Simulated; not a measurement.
**C₂H₆FO₂Sc: single points with varied inputs**

How do the results and run time of C₂H₆FO₂Sc respond when the settings are drawn wide?

Computed with an electronic-structure code, Gaussian basis. Level: the settings change from run to run.

## 1. The geometry

An earlier PBE0-D4 in a triple-zeta def2 set relaxation fixed the geometry.

SMILES `C[O][Sc]([F])[O]C`, 12 atoms, charge 0, spin multiplicity 1.

Atoms are counted from 1 here; the program's logs count them from 0.

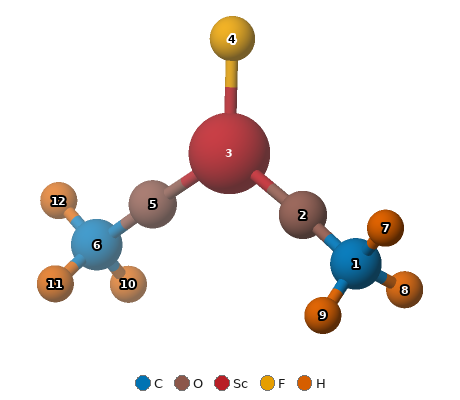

The geometry (carbon blue, oxygen brown, scandium red, fluorine amber, hydrogen orange); atoms are numbered from 1 in the order of the file.

Coordinates:

```
C    -2.4039    1.4517    0.3998
O    -1.4474    0.4752    0.6274
Sc   -0.1166   -0.8006    0.8775
F    -0.2911   -2.0483    2.2499
O     1.3872   -0.8497   -0.2166
C     2.4904   -0.8538   -1.0552
H    -3.0818    1.5472    1.2567
H    -3.0090    1.2090   -0.4822
H    -1.9371    2.4289    0.2252
H     2.1874   -0.9713   -2.1027
H     3.0489    0.0867   -0.9737
H     3.1730   -1.6751   -0.8062
```

## 2. revPBE/6-31G*

Options: a grid of angular degree 11, a point charge of -1.00 e beside it, high accuracy, the search for lower states set to light.

in.yaml

```yaml
crystal:
  periodic: [false, false, false]
  atoms:
    - {symbol: C, position_ang: [-2.403948, 1.451706, 0.399835]}
    - {symbol: O, position_ang: [-1.447359, 0.475234, 0.627448]}
    - {symbol: Sc, position_ang: [-0.116572, -0.800604, 0.877473]}
    - {symbol: F, position_ang: [-0.291099, -2.048254, 2.249925]}
    - {symbol: O, position_ang: [1.387179, -0.849701, -0.216631]}
    - {symbol: C, position_ang: [2.490386, -0.853763, -1.055188]}
    - {symbol: H, position_ang: [-3.081811, 1.547243, 1.256696]}
    - {symbol: H, position_ang: [-3.008965, 1.209031, -0.482191]}
    - {symbol: H, position_ang: [-1.937110, 2.428853, 0.225237]}
    - {symbol: H, position_ang: [2.187377, -0.971332, -2.102724]}
    - {symbol: H, position_ang: [3.048884, 0.086650, -0.973730]}
    - {symbol: H, position_ang: [3.173030, -1.675072, -0.806150]}
basis:
  gaussian: {orbitals: "6-31G*", final_grid: {core_spheres: 5, valence_spheres: 4, degree: 11}, point_charges: [{charge: -1.00, position_ang: [7.801, -0.802, 0.418]}]}
hamiltonian: {xc: {name: revPBE}}
accuracy: high
scf: {lower_state_search: light}
```

Launch:

```sh
> dft run in.yaml --threads 4 --pin off --events-out ev --progress --plain --max-ram 11315MiB
```

Standard output:

```text
Functional definition: revPBE
  name "revPBE"
  cite "Zhang & Yang, Phys. Rev. Lett. 80, 890 (1998) doi:10.1103/PhysRevLett.80.890"
  cite "Perdew, Burke & Ernzerhof, Phys. Rev. Lett. 77, 3865 (1996) doi:10.1103/PhysRevLett.77.3865"
  parameter kappa = 1.245
  parameter beta = 0.06672455060314922
  exchange = pbe_x(kappa = kappa, mu = beta*pi^2/3)
  correlation = pbe_c(beta = beta)
2763 factors; integrals over basis functions are off by at most 2.2e-8 eV
mean field evaluation 1: about -29664.9142 eV, gradient 9.1e1 eV
mean field evaluation 2: about -29283.3781 eV, gradient 4.4e2 eV
mean field evaluation 4: about -29679.4823 eV, gradient 2.2e1 eV
mean field evaluation 8: about -29680.7856 eV, gradient 1.9e-1 eV
mean field evaluation 16: about -29680.7261 eV, gradient 5.3e-4 eV
mean field -29680.72609211 eV, -1090.7465655665 hartree, gradient 1.9e-8 eV, S^2 0.000000; 0 other end points of the search recorded, 0 dependent functions left out
reference -29680.72609933 eV, -1090.7465658315 hartree; 32, 32 occupied and 91, 91 virtual orbitals, 2763 factors
Total energy: -29680.72609933 eV, -1090.7465658315 hartree
```

Wall time 2.3 s (4 threads of Arm Neoverse V2, shared host); peak memory 0.34 GiB.

## 3. rPW86-PBE/6-31G

Options: multiplicity 3, rVV10 dispersion.

in.yaml: that of step 2 with these lines changed.

```diff
@@ -16,5 +16,5 @@
 basis:
-  gaussian: {orbitals: "6-31G*", final_grid: {core_spheres: 5, valence_spheres: 4, degree: 11}, point_charges: [{charge: -1.00, position_ang: [7.801, -0.802, 0.418]}]}
-hamiltonian: {xc: {name: revPBE}}
-accuracy: high
-scf: {lower_state_search: light}
+  gaussian: {orbitals: 6-31G}
+magnetization: {spin_polarized: true, initial_magnetization: 2}
+hamiltonian: {xc: {name: rPW86-PBE}, dispersion: rvv10}
+output: {forces: true}
```

Launched as before.

Standard output, shortened:

```text
Functional definition: rPW86-PBE+rVV10
  name "rPW86-PBE+rVV10"
  cite "Murray, Lee & Langreth, J. Chem. Theory Comput. 5, 2754 (2009) doi:10.1021/ct900365q"
  cite "Perdew, Burke & Ernzerhof, Phys. Rev. Lett. 77, 3865 (1996) doi:10.1103/PhysRevLett.77.3865"
  cite "Vydrov & Van Voorhis, J. Chem. Phys. 133, 244103 (2010) doi:10.1063/1.3521275"
  cite "Sabatini, Gorni & de Gironcoli, Phys. Rev. B 87, 041108(R) (2013) doi:10.1103/PhysRevB.87.041108"
  parent "pbe"
[...]
1071 factors; integrals over basis functions are off by at most 2.0e-4 eV
[...]
mean field -29705.10250032 eV, -1091.6423820451 hartree, gradient 1.9e-6 eV, S^2 2.002598; 8 other end points of the search recorded, 0 dependent functions left out
[...]
reference -29705.10268368 eV, -1091.6423887835 hartree; 33, 31 occupied and 53, 55 virtual orbitals, 1071 factors
Total energy: -29705.10268368 eV, -1091.6423887835 hartree
[...]
Atom 2 at    -0.116572    -0.800604     0.877473 Å, force    -0.203227    -1.420928     1.564660 eV/Å
Atom 3 at    -0.291099    -2.048254     2.249925 Å, force    -0.066447    -0.479980     0.527145 eV/Å
Atom 4 at     1.387179    -0.849701    -0.216631 Å, force     1.201387     0.056070    -0.994111 eV/Å
Atom 5 at     2.490386    -0.853763    -1.055188 Å, force     0.412273     0.437572    -0.662375 eV/Å
Atom 6 at    -3.081811     1.547243     1.256696 Å, force    -0.160147     0.070895     0.408753 eV/Å
Atom 7 at    -3.008965     1.209031    -0.482191 Å, force    -0.241173    -0.120940    -0.154816 eV/Å
Atom 8 at    -1.937110     2.428853     0.225237 Å, force     0.212123     0.332070     0.192879 eV/Å
Atom 9 at     2.187377    -0.971332    -2.102724 Å, force    -0.108394    -0.253181    -0.276966 eV/Å
Atom 10 at     3.048884     0.086650    -0.973730 Å, force     0.257591     0.197407     0.193211 eV/Å
Atom 11 at     3.173030    -1.675072    -0.806150 Å, force     0.222218    -0.354408     0.144713 eV/Å
Dipole moment:     0.093698     0.595845    -0.639535 e Å
```

It took 28 s on 4 threads of Arm Neoverse V2, shared host; peak memory 0.38 GiB.

Largest force 2.123 eV/Å, dipole 4.22 D, ⟨S²⟩ 2.003.

## 4. r2SCAN/def2-TZVPD

Options: atoms shaken by 0.03 Å, rVV10 dispersion.

in.yaml

```yaml
crystal:
  periodic: [false, false, false]
  atoms:
    - {symbol: C, position_ang: [-2.356209, 1.474142, 0.384430]}
    - {symbol: O, position_ang: [-1.460117, 0.486116, 0.667170]}
    - {symbol: Sc, position_ang: [-0.105390, -0.824530, 0.862285]}
    - {symbol: F, position_ang: [-0.334598, -2.042389, 2.228108]}
    - {symbol: O, position_ang: [1.391917, -0.870056, -0.216926]}
    - {symbol: C, position_ang: [2.450421, -0.827022, -1.045174]}
    - {symbol: H, position_ang: [-3.048146, 1.550106, 1.204452]}
    - {symbol: H, position_ang: [-3.020594, 1.212113, -0.495685]}
    - {symbol: H, position_ang: [-1.969442, 2.400352, 0.212642]}
    - {symbol: H, position_ang: [2.121392, -0.983725, -2.129203]}
    - {symbol: H, position_ang: [3.016150, 0.120967, -1.021875]}
    - {symbol: H, position_ang: [3.145580, -1.688389, -0.784745]}
basis:
  gaussian: {orbitals: def2-TZVPD}
hamiltonian: {xc: {name: r2SCAN}, dispersion: rvv10}
output: {forces: true}
```

The command is unchanged.

Standard output, shortened:

```text
Functional definition: r2SCAN+rVV10
  name "r2SCAN+rVV10"
  cite "Furness, Kaplan, Ning, Perdew & Sun, J. Phys. Chem. Lett. 11, 8208 (2020) doi:10.1021/acs.jpclett.0c02405"
  cite "Furness, Kaplan, Ning, Perdew & Sun, J. Phys. Chem. Lett. 11, 9248 (2020) doi:10.1021/acs.jpclett.0c03077"
  cite "Vydrov & Van Voorhis, J. Chem. Phys. 133, 244103 (2010) doi:10.1063/1.3521275"
  cite "Sabatini, Gorni & de Gironcoli, Phys. Rev. B 87, 041108(R) (2013) doi:10.1103/PhysRevB.87.041108"
  cite "Ning et al., Phys. Rev. B 106, 075422 (2022) doi:10.1103/PhysRevB.106.075422"
  parent "r2scan"
[...]
1690 factors; their error is unknown
[...]
mean field -29683.60757768 eV, -1090.8524582078 hartree, gradient 1.2e-5 eV, S^2 0.000000; 0 other end points of the search recorded, 0 dependent functions left out
[...]
Atom 2 at    -0.105390    -0.824530     0.862285 Å, force    -0.943861     0.727300     0.060548 eV/Å
Atom 3 at    -0.334598    -2.042389     2.228108 Å, force     0.017878    -0.394530     0.360532 eV/Å
Atom 4 at     1.391917    -0.870056    -0.216926 Å, force    -0.896792     0.331240     0.728899 eV/Å
Atom 5 at     2.450421    -0.827022    -1.045174 Å, force     1.523219    -1.337396    -1.921817 eV/Å
Atom 6 at    -3.048146     1.550106     1.204452 Å, force    -0.562877     0.287068     0.659710 eV/Å
Atom 7 at    -3.020594     1.212113    -0.495685 Å, force     0.713518     0.151472     0.504450 eV/Å
Atom 8 at    -1.969442     2.400352     0.212642 Å, force     1.590960     2.687347    -0.560984 eV/Å
Atom 9 at     2.121392    -0.983725    -2.129203 Å, force     0.436079     0.171632     1.056379 eV/Å
Atom 10 at     3.016150     0.120967    -1.021875 Å, force    -0.148425    -0.154438     0.181838 eV/Å
Atom 11 at     3.145580    -1.688389    -0.784745 Å, force    -0.329322     0.948338    -0.453899 eV/Å
Dipole moment:     0.100896     0.281019    -0.355220 e Å
```

Wall time 14 s (4 threads of Arm Neoverse V2, shared host); peak memory 0.53 GiB.

Largest force 3.795 eV/Å, dipole 2.23 D.

## 5. RPA/6-31G

Options: relativity set to scalar, correlated electrons set to outside_noble_gas.

in.yaml

```yaml
crystal:
  periodic: [false, false, false]
  atoms:
    - {symbol: C, position_ang: [-2.403948, 1.451706, 0.399835]}
    - {symbol: O, position_ang: [-1.447359, 0.475234, 0.627448]}
    - {symbol: Sc, position_ang: [-0.116572, -0.800604, 0.877473]}
    - {symbol: F, position_ang: [-0.291099, -2.048254, 2.249925]}
    - {symbol: O, position_ang: [1.387179, -0.849701, -0.216631]}
    - {symbol: C, position_ang: [2.490386, -0.853763, -1.055188]}
    - {symbol: H, position_ang: [-3.081811, 1.547243, 1.256696]}
    - {symbol: H, position_ang: [-3.008965, 1.209031, -0.482191]}
    - {symbol: H, position_ang: [-1.937110, 2.428853, 0.225237]}
    - {symbol: H, position_ang: [2.187377, -0.971332, -2.102724]}
    - {symbol: H, position_ang: [3.048884, 0.086650, -0.973730]}
    - {symbol: H, position_ang: [3.173030, -1.675072, -0.806150]}
basis:
  gaussian: {orbitals: 6-31G}
hamiltonian: {xc: {name: PBE}, pseudopotentials: {relativity: scalar}}
correlation: {method: rpa, electrons: outside_noble_gas}
```

Launched as before.

Standard output, shortened:

```text
Functional definition: PBE
  name "PBE"
  cite "Perdew, Burke & Ernzerhof, Phys. Rev. Lett. 77, 3865 (1996) doi:10.1103/PhysRevLett.77.3865"
  parent pbe
[...]
1070 factors; integrals over basis functions are off by at most 2.0e-4 eV
[...]
mean field -29757.50197824 eV, -1093.5680273411 hartree, gradient 6.1e-6 eV, S^2 0.000000; 0 other end points of the search recorded, 0 dependent functions left out
14 core orbitals not correlated: weight in the atoms' cores, before any rotation towards them, 0.950 or more for the frozen orbitals, at most 0.040 for the correlated occupied ones
reference -29698.13204636 eV, -1091.3862225868 hartree; 18, 18 occupied and 54, 54 virtual orbitals, 1070 factors
Total energy: -29724.01672948 eV, -1092.3374671463 hartree
Relativity: scalar
```

Wall time 2.6 s (4 threads of Arm Neoverse V2, shared host).

## 6. rPW86-PBE/aug-cc-pVDZ

This run has D4 dispersion.

in.yaml: that of step 5 with these lines changed.

```diff
@@ -16,4 +16,3 @@
 basis:
-  gaussian: {orbitals: 6-31G}
-hamiltonian: {xc: {name: PBE}, pseudopotentials: {relativity: scalar}}
-correlation: {method: rpa, electrons: outside_noble_gas}
+  gaussian: {orbitals: aug-cc-pVDZ}
+hamiltonian: {xc: {name: rPW86-PBE}, dispersion: d4}
```

Launched as before.

Standard output:

```text
Functional definition: rPW86-PBE
  name "rPW86-PBE"
  cite "Murray, Lee & Langreth, J. Chem. Theory Comput. 5, 2754 (2009) doi:10.1021/ct900365q"
  cite "Perdew, Burke & Ernzerhof, Phys. Rev. Lett. 77, 3865 (1996) doi:10.1103/PhysRevLett.77.3865"
  parent pbe
  exchange = rpw86_x
  correlation = pbe_c
1881 factors; their error is unknown
mean field evaluation 1: about -29697.1746 eV, gradient 1.1e2 eV
mean field evaluation 2: about -29309.2492 eV, gradient 4.5e2 eV
mean field evaluation 4: about -29718.7598 eV, gradient 2.7e1 eV
mean field evaluation 8: about -29720.3949 eV, gradient 2.7e-1 eV
mean field evaluation 16: about -29720.3547 eV, gradient 5.7e-4 eV
mean field -29720.35470162 eV, -1092.2028901045 hartree, gradient 1.6e-5 eV, S^2 0.000000; 0 other end points of the search recorded, 0 dependent functions left out
reference -29720.35494370 eV, -1092.2028990008 hartree; 32, 32 occupied and 196, 196 virtual orbitals, 1881 factors
Total energy: -29720.56779531 eV, -1092.2107211531 hartree
```

Wall time 13 s (4 threads of Arm Neoverse V2, shared host); peak memory 0.47 GiB.

## 7. wB97X/def2-TZVP

Options: density fitting with def2-universal-jkfit.

in.yaml: that of step 6 with these lines changed.

```diff
@@ -16,3 +16,3 @@
 basis:
-  gaussian: {orbitals: aug-cc-pVDZ}
-hamiltonian: {xc: {name: rPW86-PBE}, dispersion: d4}
+  gaussian: {orbitals: def2-TZVP, fitting: {mean_field: def2-universal-jkfit}}
+hamiltonian: {xc: {name: wB97X}}
```

Launched as before.

Standard output, shortened:

```text
Functional definition: wB97X
  name "wB97X"
  cite "Chai & Head-Gordon, J. Chem. Phys. 128, 084106 (2008) doi:10.1063/1.2834918"
  cite "Becke, J. Chem. Phys. 107, 8554 (1997) doi:10.1063/1.475007"
[...]
  # The coefficients of nought are those of the uniform gas.
[...]
      + exact_x_lr(omega)
[...]
      + integral(e_c_pw_opposite_spin*poly(b97_u_opposite, 1, cos1, cos2, cos3, cos4))
753 factors; integrals over basis functions are off by at most 1.6e0 eV
753 factors; integrals over basis functions are off by at most 1.6e-5 eV
[...]
mean field -29689.62271176 eV, -1091.0735103080 hartree, gradient 4.3e-5 eV, S^2 0.000000; 0 other end points of the search recorded, 0 dependent functions left out
reference -29689.62265355 eV, -1091.0735081690 hartree; 32, 32 occupied and 204, 204 virtual orbitals, 753 factors
Total energy: -29689.62265355 eV, -1091.0735081690 hartree
```

Wall time 8 s (4 threads of Arm Neoverse V2, shared host); peak memory 0.77 GiB.

## 8. RPBE/x2c-TZVPPall

Options: a grid of angular degree 47, D3(BJ) with three-body dispersion.

in.yaml: that of step 7 with these lines changed.

```diff
@@ -16,3 +16,4 @@
 basis:
-  gaussian: {orbitals: def2-TZVP, fitting: {mean_field: def2-universal-jkfit}}
-hamiltonian: {xc: {name: wB97X}}
+  gaussian: {orbitals: x2c-TZVPPall, final_grid: {core_spheres: 20, valence_spheres: 16, degree: 47}}
+hamiltonian: {xc: {name: RPBE}, dispersion: d3bjatm}
+output: {forces: true}
```

The command is unchanged.

Standard output, shortened:

```text
Functional definition: RPBE
  name "RPBE"
  cite "Hammer, Hansen & Nørskov, Phys. Rev. B 59, 7413 (1999) doi:10.1103/PhysRevB.59.7413"
  cite "Perdew, Burke & Ernzerhof, Phys. Rev. Lett. 77, 3865 (1996) doi:10.1103/PhysRevLett.77.3865"
[...]
1613 factors; their error is unknown
[...]
mean field -29793.55576586 eV, -1094.8929795979 hartree, gradient 4.8e-5 eV, S^2 0.000000; 0 other end points of the search recorded, 0 dependent functions left out
[...]
reference -29793.55583282 eV, -1094.8929820586 hartree; 32, 32 occupied and 271, 271 virtual orbitals, 1613 factors
Total energy: -29794.59127662 eV, -1094.9310339164 hartree
Relativity: scalar
Atom 0 at    -2.403948     1.451706     0.399835 Å, force    -0.226433     0.236330    -0.047215 eV/Å
Atom 1 at    -1.447359     0.475234     0.627448 Å, force     0.135808    -0.165172     0.045932 eV/Å
Atom 2 at    -0.116572    -0.800604     0.877473 Å, force     0.007797     0.059237    -0.065565 eV/Å
Atom 3 at    -0.291099    -2.048254     2.249925 Å, force    -0.048947    -0.347410     0.382105 eV/Å
Atom 4 at     1.387179    -0.849701    -0.216631 Å, force    -0.169106    -0.008674     0.139427 eV/Å
Atom 5 at     2.490386    -0.853763    -1.055188 Å, force     0.263953    -0.003734    -0.198405 eV/Å
Atom 6 at    -3.081811     1.547243     1.256696 Å, force    -0.175126     0.036799     0.198514 eV/Å
Atom 7 at    -3.008965     1.209031    -0.482191 Å, force    -0.150433    -0.047697    -0.208508 eV/Å
Atom 8 at    -1.937110     2.428853     0.225237 Å, force     0.098382     0.241199    -0.046130 eV/Å
Atom 9 at     2.187377    -0.971332    -2.102724 Å, force    -0.059337    -0.025499    -0.256376 eV/Å
Atom 10 at     3.048884     0.086650    -0.973730 Å, force     0.142686     0.221913     0.008653 eV/Å
Atom 11 at     3.173030    -1.675072    -0.806150 Å, force     0.180755    -0.197292     0.047568 eV/Å
Dipole moment:     0.046042     0.323439    -0.360006 e Å
```

It took 7.5 s on 4 threads of Arm Neoverse V2, shared host; peak memory 0.47 GiB.

Largest force 0.519 eV/Å, dipole 2.34 D.

## 9. SVWN5/6-31G

Set apart from the defaults: charge +1, multiplicity 2, restricted open-shell orbitals, a grid of angular degree 47.

in.yaml: that of step 8 with these lines changed.

```diff
@@ -16,4 +16,5 @@
 basis:
-  gaussian: {orbitals: x2c-TZVPPall, final_grid: {core_spheres: 20, valence_spheres: 16, degree: 47}}
-hamiltonian: {xc: {name: RPBE}, dispersion: d3bjatm}
-output: {forces: true}
+  gaussian: {orbitals: 6-31G, final_grid: {core_spheres: 20, valence_spheres: 16, degree: 47}}
+total_charge: 1
+magnetization: {spin_polarized: false, initial_magnetization: 1}
+hamiltonian: {xc: {name: SVWN5}}
```

Same command.

Standard output, shortened:

```text
Functional definition: SVWN5
  name "SVWN5"
  cite "Dirac, Proc. Camb. Phil. Soc. 26, 376 (1930) doi:10.1017/S0305004100016108"
  cite "Slater, Phys. Rev. 81, 385 (1951) doi:10.1103/PhysRev.81.385"
  cite "Vosko, Wilk & Nusair, Can. J. Phys. 58, 1200 (1980) doi:10.1139/p80-159"
[...]
1071 factors; integrals over basis functions are off by at most 2.0e-4 eV
[...]
mean field -29556.47166235 eV, -1086.1802994954 hartree, gradient 1.3e-5 eV, S^2 0.750000; 10 other end points of the search recorded, 0 dependent functions left out
reference -29556.47173400 eV, -1086.1803021284 hartree; 32, 31 occupied and 54, 55 virtual orbitals, 1071 factors
Total energy: -29556.47173400 eV, -1086.1803021284 hartree
```

Wall time 8.5 s (4 threads of Arm Neoverse V2, shared host).

## 10. B97M-V/aug-cc-pVDZ

Options: charge -1, multiplicity 2, atoms shaken by 0.08 Å, the search for lower states set to off.

in.yaml

```yaml
crystal:
  periodic: [false, false, false]
  atoms:
    - {symbol: C, position_ang: [-2.445545, 1.454107, 0.297517]}
    - {symbol: O, position_ang: [-1.473078, 0.583596, 0.461719]}
    - {symbol: Sc, position_ang: [-0.222117, -0.704924, 0.747009]}
    - {symbol: F, position_ang: [-0.160905, -2.005012, 2.122959]}
    - {symbol: O, position_ang: [1.398570, -0.915424, -0.301698]}
    - {symbol: C, position_ang: [2.566335, -0.851617, -1.092138]}
    - {symbol: H, position_ang: [-3.068418, 1.427034, 1.300475]}
    - {symbol: H, position_ang: [-2.977573, 1.132861, -0.516738]}
    - {symbol: H, position_ang: [-2.102525, 2.484883, 0.280292]}
    - {symbol: H, position_ang: [2.000932, -0.887666, -2.141378]}
    - {symbol: H, position_ang: [3.097390, 0.073325, -1.041501]}
    - {symbol: H, position_ang: [3.243405, -1.617454, -0.899856]}
basis:
  gaussian: {orbitals: aug-cc-pVDZ}
total_charge: -1
magnetization: {spin_polarized: true, initial_magnetization: 1}
hamiltonian: {xc: {name: B97M-V}}
scf: {lower_state_search: off}
output: {forces: true}
```

Same command.

Standard output, shortened:

```text
Functional definition: B97M-V
  name "B97M-V"
  cite "Mardirossian & Head-Gordon, J. Chem. Phys. 142, 074111 (2015) doi:10.1063/1.4907719"
  cite "Becke, J. Chem. Phys. 107, 8554 (1997) doi:10.1063/1.475007"
  cite "Vydrov & Van Voorhis, J. Chem. Phys. 133, 244103 (2010) doi:10.1063/1.3521275"
  # Of w^i u^j: cxij and so on, Table III.
[...]
  gx(w, u) = cx00 + cx01*u + cx02*u^2 + (cx10 + cx11*u)*w
  gss(w, u) = css00 + css02*u^2 + css10*w + (css32*w^3 + css42*w^4)*u^2
  gos(w, u) = cos00 + cos01*u + cos03*u^3 + cos10*w + cos32*w^3*u^2
[...]
      + integral(e_c_pw_mod_opposite_spin*gos(b97_w_opposite, b97_u_opposite)) + vv10(b, c)
[...]
1881 factors; their error is unknown
[...]
mean field -29681.78458925 eV, -1090.7854646189 hartree, gradient 2.3e-6 eV, S^2 0.752270; 0 other end points of the search recorded, 0 dependent functions left out
[...]
Atom 4 at     1.398570    -0.915424    -0.301698 Å, force     0.703533     0.332007     0.891571 eV/Å
Atom 5 at     2.566335    -0.851617    -1.092138 Å, force    -5.045344     0.850199    -2.295643 eV/Å
Atom 6 at    -3.068418     1.427034     1.300475 Å, force     0.092332     0.219472    -1.766022 eV/Å
Atom 7 at    -2.977573     1.132861    -0.516738 Å, force    -2.263698    -0.035621    -2.359296 eV/Å
Atom 8 at    -2.102525     2.484883     0.280292 Å, force     0.135974     0.594777    -0.611750 eV/Å
Atom 9 at     2.000932    -0.887666    -2.141378 Å, force     2.327573    -0.222432     1.129756 eV/Å
Atom 10 at     3.097390     0.073325    -1.041501 Å, force     0.363471     1.175158     0.245175 eV/Å
Atom 11 at     3.243405    -1.617454    -0.899856 Å, force     1.201171    -1.931776     0.156178 eV/Å
Dipole moment:     0.273949     0.132450    -0.251782 e Å
Checks for a lower state left out: stability, starts, cluster_reference, orbital_swaps, neighbouring_geometries, increment
```

Run time: 25 s. Hardware: 4 threads of Arm Neoverse V2, shared host; peak memory 0.47 GiB.

Largest force 5.608 eV/Å, ⟨S²⟩ 0.752.

## 11. All runs side by side

```csv
level,charge,multiplicity,geometry,functions,energy (eV),time
revPBE/6-31G*,0,1,"relaxed, point charge",123,-29680.726,2.3 s
rPW86-PBE/6-31G,0,3,relaxed,86,-29705.103,28 s
r2SCAN/def2-TZVPD,0,1,shaken,296,-29683.608,14 s
RPA/6-31G,0,1,relaxed,86,-29724.017,2.6 s
rPW86-PBE/aug-cc-pVDZ,0,1,relaxed,228,-29720.568,13 s
wB97X/def2-TZVP,0,1,relaxed,236,-29689.623,8 s
RPBE/x2c-TZVPPall,0,1,relaxed,303,-29794.591,7.5 s
SVWN5/6-31G,1,2,relaxed,86,-29556.472,8.5 s
B97M-V/aug-cc-pVDZ,-1,2,shaken,228,-29681.785,25 s
```

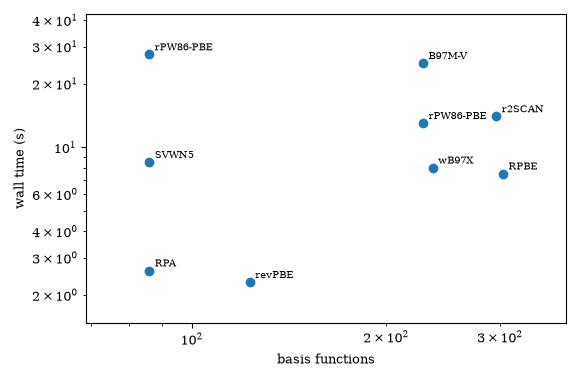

Wall time against the number of basis functions (shared host).

## 12. What came out

| quantity | value |
| --- | --- |
| runs | 9 |
| quickest | revPBE/6-31G*, 2.3 s |
| slowest | rPW86-PBE/6-31G, 28 s |
| spread of total energies, same state and geometry | 105.0 eV |

**Reading.** rPW86-PBE/6-31G took 12 times as long as revPBE/6-31G*. The jobs differ in tasks and options as well as level. The totals spread over 105 eV; they can't be compared across methods or bases. Some of these runs are scalar-relativistic and others not, which shifts the totals of all-electron atoms past neon by eV; core potentials, where a basis has them, take the core out of the total altogether. At the PBE0-D4/def2-TZVP geometry and in the same state, runs without warnings or point charges leave forces up to 0.52 eV/Å (RPBE/x2c-TZVPPall), against 3.8 eV/Å where the atoms were moved.
